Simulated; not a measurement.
**The antisite Se_Zn in ZnSe (F-43m) at charge −1**

How does the lattice of ZnSe (F-43m) respond to Se_Zn at charge −1, and which states lie at the filling edge? The model is a cell of 54 host atoms with 1 Zn taken out and 1 Se put in.

Calculated with an electronic-structure code; plane-wave PAW DFT, r2SCAN; relaxation and single points of a defect supercell at fixed charge in a uniform background.

## 1. The structure

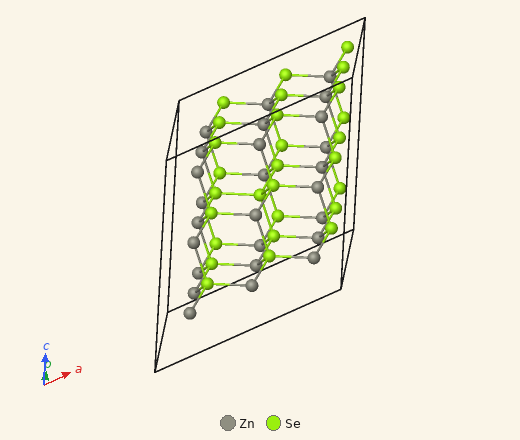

The cell as given, slightly off an axis (zinc grey, selenium green).

The cell holds 54 atoms: 26 Zn and 28 Se. Cell: a = 12.017 Å, b = 12.017 Å, c = 12.017 Å, α = 60.0°, β = 60.0°, γ = 60.0°. It derives from ZnSe (space group F-43m). Nearest the centre at fractional (0.333, 0.667, 0.667): Se35 at 0.00 Å, Se30 at 2.45 Å, Se34 at 2.45 Å, Se36 at 2.45 Å, Se18 at 2.45 Å, Zn53 at 4.01 Å, Zn51 at 4.01 Å, Zn47 at 4.01 Å. The cell carries charge −1.

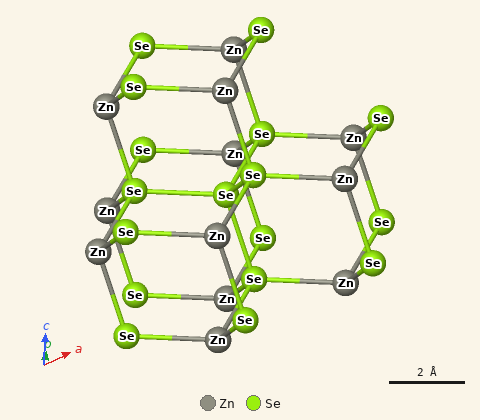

The atoms within 5 Å of the centre.

Structure file:

```xyz
54
Lattice="0.0000 8.4973 8.4973 8.4973 0.0000 8.4973 8.4973 8.4973 0.0000" Properties=species:S:1:pos:R:3 pbc="T T T"
Zn    0.0000    0.0000    0.0000
Se    1.4162    1.4162    1.4162
Zn    2.8324    2.8324    0.0000
Se    4.2487    4.2487    1.4162
Zn    5.6649    5.6649    0.0000
Se    7.0811    7.0811    1.4162
Zn    2.8324    0.0000    2.8324
Se    4.2487    1.4162    4.2487
Zn    5.6649    2.8324    2.8324
Se    7.0811    4.2487    4.2487
Zn    8.4973    5.6649    2.8324
Se    9.9135    7.0811    4.2487
Zn    5.6649    0.0000    5.6649
Se    7.0811    1.4162    7.0811
Zn    8.4973    2.8324    5.6649
Se    9.9135    4.2487    7.0811
Zn   11.3298    5.6649    5.6649
Se   12.7460    7.0811    7.0811
Zn    0.0000    2.8324    2.8324
Se    1.4162    4.2487    4.2487
Zn    2.8324    5.6649    2.8324
Se    4.2487    7.0811    4.2487
Zn    5.6649    8.4973    2.8324
Se    7.0811    9.9135    4.2487
Zn    2.8324    2.8324    5.6649
Se    4.2487    4.2487    7.0811
Zn    5.6649    5.6649    5.6649
Se    7.0811    7.0811    7.0811
Zn    8.4973    8.4973    5.6649
Se    9.9135    9.9135    7.0811
Zn    5.6649    2.8324    8.4973
Se    7.0811    4.2487    9.9135
Zn    8.4973    5.6649    8.4973
Se    9.9135    7.0811    9.9135
Se   11.3298    8.4973    8.4973
Se   12.7460    9.9135    9.9135
Zn    0.0000    5.6649    5.6649
Se    1.4162    7.0811    7.0811
Zn    2.8324    8.4973    5.6649
Se    4.2487    9.9135    7.0811
Zn    5.6649   11.3298    5.6649
Se    7.0811   12.7460    7.0811
Zn    2.8324    5.6649    8.4973
Se    4.2487    7.0811    9.9135
Zn    5.6649    8.4973    8.4973
Se    7.0811    9.9135    9.9135
Zn    8.4973   11.3298    8.4973
Se    9.9135   12.7460    9.9135
Zn    5.6649    5.6649   11.3298
Se    7.0811    7.0811   12.7460
Zn    8.4973    8.4973   11.3298
Se    9.9135    9.9135   12.7460
Zn   11.3298   11.3298   11.3298
Se   12.7460   12.7460   12.7460
```

Known beforehand: the electronic dielectric constant, 7.48, and the static one, 10.54, computed on the host (DFPT, PBEsol, on the r2SCAN cell), and a cell off the functional's own equilibrium shifts the ionic part.

The cell's shortest repeat is 12.0 Å.

The run is spin-polarised, with the moment locked to 1 μB.

## 2. Relaxation, r2SCAN

Random displacements of about 0.05 Å break the site symmetry at the start, so that the relaxation can reach a distorted minimum if there is one. Forces are taken at one point at (¼, ¼, ¼). The cell holds 1 electron more than the neutral one, with a uniform background that keeps it neutral on the whole. The electron count is odd, so at least one spin is unpaired; this run locks the moment at 1 μB.

Contents of qm1_M1.relax/input.yaml:

```yaml
crystal:
  lattice:
    - [0.0, 2.8324425, 2.8324425]
    - [2.8324425, 0.0, 2.8324425]
    - [2.8324425, 2.8324425, 0.0]
  atoms:
    - { symbol: Zn, position: [0.0, 0.0, 0.0] }
    - { symbol: Se, position: [0.25, 0.25, 0.25] }
  supercell: [3, 3, 3]
  defects: [{ substitution: { at: 34, symbol: Se } }]
total_charge: -1
basis:
  ecutwfc: 500
  xc_grid: 2
hamiltonian:
  xc: r2scan
  pseudopotentials: { kind: paw, paw: { folder: soft_1 } }
kpoints:
  mp_grid: { grid: [1, 1, 1], shift: [0.25, 0.25, 0.25] }
magnetization:
  spin_polarized: true
  initial_magnetization: 1
  spin_locking: { lock_magnetization: hard }
scf:
  occupations: { method: fixed }
  max_iter: 80
output:
  forces: true
  charged_corrections: { epsilon: 7.48, static_epsilon: 10.54 }
relax:
  f_tol: 0.02
  max_steps: 80
  random_displacement: { amplitude: 0.05, seed: 5045 }
checkpoint:
  write: "../qm1_M1.relax.run"
  compress: false
  write_wavefunctions: true
  write_every: 100000
```

Run with:

```
dft run input.yaml --threads 32 --pin off --max-ram 56524MiB --backend cuda --events-out ev --progress --plain --runs-dir out --max-vram 78GiB
```

Log:

```text
[... repeated set-up lines and file paths are left out, and long positions are rounded to six places ...]
Warning: This run holds its total moment fixed (magnetization.spin_locking.lock_magnetization: hard) and mixes its density by anderson or broyden (scf.mixing.algorithm, typed or taken by auto). Slabs  [...]
Engine: dft, aarch64-unknown-linux-gnu
[...]
Pseudopotential: Zn, paw, valence charge 12, recommended cutoff 500 eV (meta_gga), soft_1/Zn.paw
Pseudopotential: Se, paw, valence charge 16, recommended cutoff 500 eV (meta_gga), soft_1/Se.paw
Functional definition: r2SCAN
[...]
Crystal: 54 atoms, lattice volume = 1227.092 Å³
Basis set: ecut = 500 eV, 30923 PW (Γ), exchange–correlation on 180×180×180 points (8 copies of the dense FFT grid, shifted against one another)
Bands: 458, of which v1, the nominal top of the filled ones, is band 381 counted from 1 (380 counted from 0)
[...]
k-points: 1
[...]
SCF 6 converged in 9 iterations: F = -239887.193211 eV  dr2 = 6.10e-6
[...]
relax step   7: F+E_penalty+E_count = -239887.38949486 eV  Δ(F+E_penalty+E_count) = -1.963e-1 eV  max|allowed force component| = 3.952e-1 eV/Å  Δτ_max = 0.1953 Å  (8 SCF iters, dr2 threshold 5.63e-5 e [...]
[... the SCF cycles and remarks between the steps are left out from here to the last step ...]
relax step  10: F+E_penalty+E_count = -239887.59289806 eV  Δ(F+E_penalty+E_count) = -1.311e-2 eV  max|allowed force component| = 8.246e-2 eV/Å  Δτ_max = 0.0430 Å  (6 SCF iters, dr2 threshold 2.08e-5 e [...]
[...]
SCF 12 converged in 12 iterations: F = -239887.599443 eV  dr2 = 4.16e-8
[...]
relax step  13: F+E_penalty+E_count = -239887.59820512 eV  Δ(F+E_penalty+E_count) = +1.238e-3 eV  max|allowed force component| = 1.085e-1 eV/Å  Δτ_max = 0.0634 Å  (10 SCF iters, dr2 threshold 4.46e-7  [...]
[...]
SCF 15 converged in 2 iterations: F = -239887.601025 eV  dr2 = 3.89e-9
[...]
--- Relaxed structure (14 steps of the walk, 12 accepted, 0 SCFs on fresh bases) ---
[...]
```

It took 24 s on 1 × NVIDIA GB200 with 32 threads of Arm Neoverse V2, shared host; peak memory 3.2 GiB.

Step by step:

```
step  energy less that of the first step (eV)  largest force component (eV/Å)
   1                                   0.0000                          1.9014
   2                                  -1.7313                          1.3900
   3                                  -2.7169                          2.1150
   4                                  -3.1494                          1.2083
   5                                  -3.4020                          0.5051
   6                                  -3.6094                          0.5674
   7                                  -3.8056                          0.3952
   8                                  -3.9594                          0.3418
   9                                  -3.9959                          0.2219
  10                                  -4.0090                          0.0825
  11                                  -4.0063                          0.1629
  12                                  -4.0156                          0.0568
  13                                  -4.0144                          0.1085
  14                                  -4.0172                          0.0098
```

Relaxation steps 11, 13 were tried and not accepted.

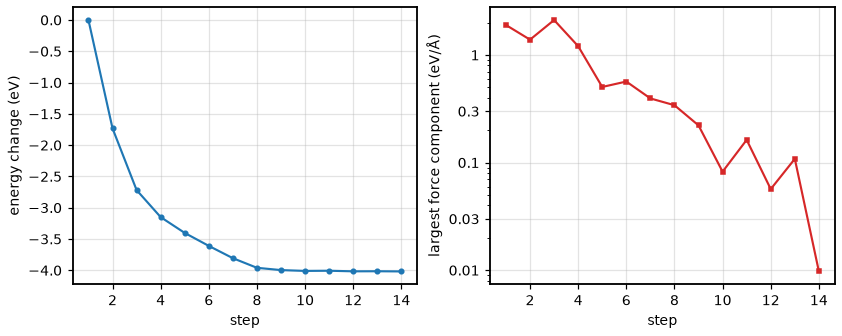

Energy and largest force along the relaxation.

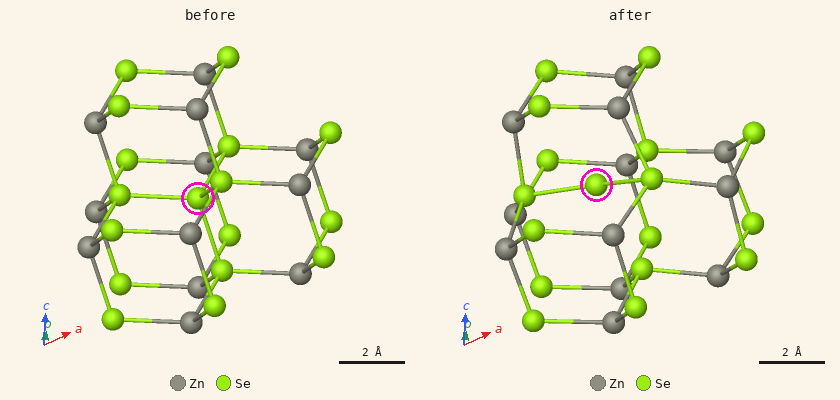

Before and after: the atoms that start within 5 Å of the centre. Se35, which moves most, is ringed if it is among them.

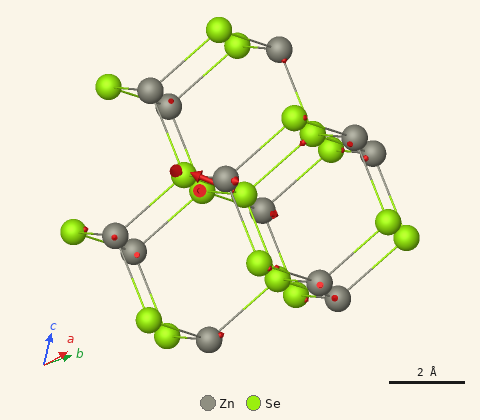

Displacements in the relaxation from the typed sites near the centre, exaggerated, the mean shift taken out; the longest in the cell stands for 1.18 Å.

The atoms that moved most (Å, from the sites as typed, ahead of the random displacement, the mean shift of all atoms taken out):

| atom | dx | dy | dz | length |
| --- | --- | --- | --- | --- |
| Se35 | 0.116 | 0.150 | -1.163 | 1.178 |
| Se30 | -0.346 | 0.375 | -0.150 | 0.532 |
| Se18 | 0.353 | -0.317 | -0.132 | 0.493 |
| Zn47 | -0.110 | 0.097 | 0.175 | 0.228 |
| Zn5 | 0.093 | -0.103 | 0.165 | 0.215 |
| Se36 | -0.102 | -0.099 | -0.096 | 0.172 |
| Zn33 | 0.059 | 0.057 | 0.114 | 0.140 |
| Zn11 | 0.039 | 0.041 | 0.118 | 0.131 |

The largest force component ends at 0.0098 eV/Å, within the tolerance of 0.02 eV/Å. The energy fell by 4.02 eV, counted from the randomly displaced start.

Neighbours of Se35 at the end:

```
atom  distance (Å)
Se30         2.527
Se18         2.536
Se36         2.993
Zn25         3.216
Zn13         3.254
Se34         3.302
Zn29         3.456
Zn17         3.472
```

## 3. Single point

Defect states can disperse in a cell of this size, so the energy is taken again at a 2×2×2 shifted mesh, on the relaxed structure. This run also reports how far each state near the gap is spread, and the spin density at the nuclei.

The sampling is now a 2×2×2 shifted mesh.

Contents of qm1_M1.point/input.yaml:

```yaml
crystal:
  checkpoint: "../qm1_M1.relax.run"
  host: checkpoint
total_charge: -1
basis:
  ecutwfc: 500
  xc_grid: 2
hamiltonian:
  xc: r2scan
  pseudopotentials: { kind: paw, paw: { folder: soft_1 } }
kpoints:
  mp_grid: { grid: [2, 2, 2], shift: [0.5, 0.5, 0.5] }
magnetization:
  spin_polarized: true
  initial_magnetization: 1
  spin_locking: { lock_magnetization: hard }
scf:
  occupations: { method: fermi_dirac, width: 0.01 }
  max_iter: 80
output:
  forces: true
  eigenvalues: true
  charged_corrections:
    epsilon: 7.48
    static_epsilon: 10.54
    defect_position: [0.333333, 0.666667, 0.666667]
  eigenstates: { localisation: true }
  populations: true
  efg: {}
checkpoint:
  read: "../qm1_M1.relax.run"
  write: "../qm1_M1.point.run"
  compress: false
  write_wavefunctions: false
  write_every: 100000
```

Log:

```text
[...]
crystal.checkpoint: the structure is that of <dir>, a `relax` run, at its step 14: its result, under r2scan at a charge of -1 e; 54 atoms read, 0 with a starting moment; crystal.structure_sha256 for t [...]
[...]
Crystal: 54 atoms, lattice volume = 1227.092 Å³
Basis set: ecut = 500 eV, 30923 PW (Γ), exchange–correlation on 180×180×180 points (8 copies of the dense FFT grid, shifted against one another)
Bands: 458, of which v1, the nominal top of the filled ones, is band 381 counted from 1 (380 counted from 0)
[...]
k-points: 4 of 8 (time reversal used)
[...]
SCF iter   1: F=—  HF=-239890.080521 eV  |F-HF|=—  |Δ(HF+E_count)|=         —  Δρ=1.15e-3 (↑1.09e-3 ↓1.15e-3)  dr2=7.44e-2  dr2_τ=3.52e-4  dr2_m=9.67e-4  M=1.000 μB ∫|m|=1.133 μB  β_m=1.20  ethr=9.24e [...]
[...]
SCF 1 converged in 13 iterations: F = -239890.075787 eV  dr2 = 1.43e-8
[...]
SCF converged after 13 iterations
[...]
--- Löwdin populations: 54 sites ---
[...]
spilling = 0.006568 (of n_electrons = 761.000000)
[...]
```

The job ended after 13 s (1 × NVIDIA GB200 with 32 threads; peak memory 3.8 GiB; 2.9 min of CPU time).

Under r2SCAN at a 2×2×2 shifted mesh the largest force component on this structure is 0.22 eV/Å, so it isn't at rest in these settings.

From eigenstates.tsv, first k-point; energies on the run's zero. The participation number counts the atoms that a state is spread over, of 54; bands count from 0.

```csv
spin,band,energy (eV),occupation,participation,largest share on,share
down,374,5.783,1.00,26.3,Se34,0.10
down,375,5.789,1.00,33.8,Se34,0.07
down,376,6.054,1.00,20.6,Se18,0.12
down,377,6.161,1.00,38.3,Se34,0.04
down,378,6.349,1.00,16.6,Se18,0.12
down,379,6.844,1.00,3.4,Se35,0.52
down,380,7.753,0.00,3.5,Se35,0.50
down,381,8.745,0.00,50.3,Zn7,0.03
down,382,9.410,0.00,42.7,Zn43,0.04
down,383,9.628,0.00,32.7,Zn37,0.10
down,384,9.733,0.00,37.5,Zn5,0.05
up,375,5.779,1.00,33.9,Se34,0.07
up,376,5.995,1.00,24.2,Se18,0.11
up,377,6.154,1.00,38.1,Se34,0.04
up,378,6.318,1.00,18.1,Se30,0.12
up,379,6.672,1.00,3.8,Se35,0.46
up,380,6.813,1.00,4.3,Se35,0.41
up,381,8.732,0.00,50.1,Zn7,0.03
up,382,9.403,0.00,42.9,Zn1,0.04
up,383,9.618,0.00,33.0,Zn37,0.09
up,384,9.720,0.00,37.5,Zn5,0.05
up,385,9.784,0.00,38.2,Zn41,0.06
```

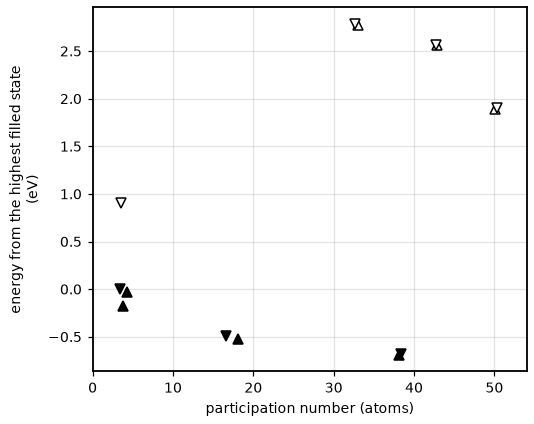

States next to the filling edge at the first k-point: energy against spread. Filled marks are occupied, open marks empty; triangles up and down are the spins.

Under r2SCAN at the first k-point of a 2×2×2 shifted mesh, the highest filled state is spin down, spread over 3 of 54 atoms, and the lowest empty one, 0.91 eV above it, is spin down, spread over 4 of 54 atoms.

The largest moments in the atoms' spheres: Se35 0.38, Se36 0.11, Se30 0.01, Se18 0.01, Se24 0.01, Se42 0.01 μB.

Contact couplings A = (2/3) μ0 ge μB gN μN ρs / (2S h), for each element's most abundant magnetic isotope:

```csv
atom,isotope,distance from the centre (Å),contact spin density (e/Å³),A (MHz)
Se36,77Se,2.28,4.19,531.2
Se12,77Se,4.58,0.305,38.7
Se18,77Se,2.92,0.272,34.5
Se30,77Se,2.96,0.260,33.0
Se24,77Se,6.08,0.251,31.8
Se54,77Se,6.08,0.235,29.8
Se34,77Se,2.37,0.150,19.1
Se35,77Se,1.17,-0.129,-16.3
Se42,77Se,6.17,0.116,14.7
Zn23,67Zn,3.90,0.269,11.2
```

From the caveats of place-levels on the r2SCAN run of this state at a 2×2×2 shifted mesh, each cut to its opening words:

- charge −1 (1 μB): its alignment with the host at atomic sites is doubtful: the mean over the far sites moves by +0.0831 eV from their farther parts to their nearer, more than [...]
- charge −1 (1 μB): flagged: stability check not made

## 4. Summary of results

```yaml
charge: −1
total_moment: 1.00 μB, locked in the input
energy_gained_in_the_first_finished_relaxation_of_this_state_as_set_up: 4.02 eV, from the randomly displaced start
largest_displacement_from_the_ideal_sites: 1.18 Å
neighbours_of_se35: Se 2.53, Se 2.54, Se 2.99, Zn 3.22, Zn 3.25, Se 3.30 Å
correction_by_place_levels_image_charge_and_alignment_r2scan: 0.13 eV
move_of_se35_off_its_site: 1.18 Å
highest_filled_state_at_the_first_k_point: spin down, spread over 3 of 54 atoms
lowest_empty_state_at_the_first_k_point: 0.91 eV above it, spin down, spread over 4 of 54 atoms
largest_moment_in_an_atom_s_sphere: 0.38 μB on Se35
```

What this shows: At charge −1 the cell relaxes by 4.02 eV from its start (a figure that depends in part on that start) in its first finished relaxation; after the last one (r2SCAN) atoms stand up to 1.18 Å from the ideal sites; at the first k-point the highest filled state is spread over 3 of 54 atoms and the lowest empty one lies 0.91 eV above it. place-levels (r2SCAN) holds charge −1 at 1 μB, and puts (0/−1) at 1.54 eV and (−1/−2) at 1.57 eV above the valence top, with a gap of 1.86 eV. The energy fell by 4.017 eV from the randomly displaced start; against the sites as typed, Se35 ends farthest off, by 1.18 Å, once the mean shift is taken out. Se35 ends 1.17 Å from where it was put, so the defect's name tells the start alone. Against a neutral run at the same places, place-levels reads the difference in charge as narrow (1.49 Å where it is widest against the cell, wide from 1.70 Å); the carrier so read can be that of either run. Keep in mind: r2SCAN makes the gap too small and tends to spread out bound carriers; force components of up to 0.22 eV/Å remain in a run at the final settings.

[Logs are printed without paths, hosts, clocks, repeated set-up lines and the standing remarks that a program may print on its own settings, such as how far it seeks lower states.]

[Hosts, paths, dates, database ids (printed as entryN), source tags and the programs' standing remarks are cut or masked in the printed files.]

[A defect's name tells the site on which it was built; relaxed atoms can leave that site.]

[For some hosts the program warned that the k-mesh of the response run may be too coarse for force constants and the static dielectric constant; such warnings are not shown here.]
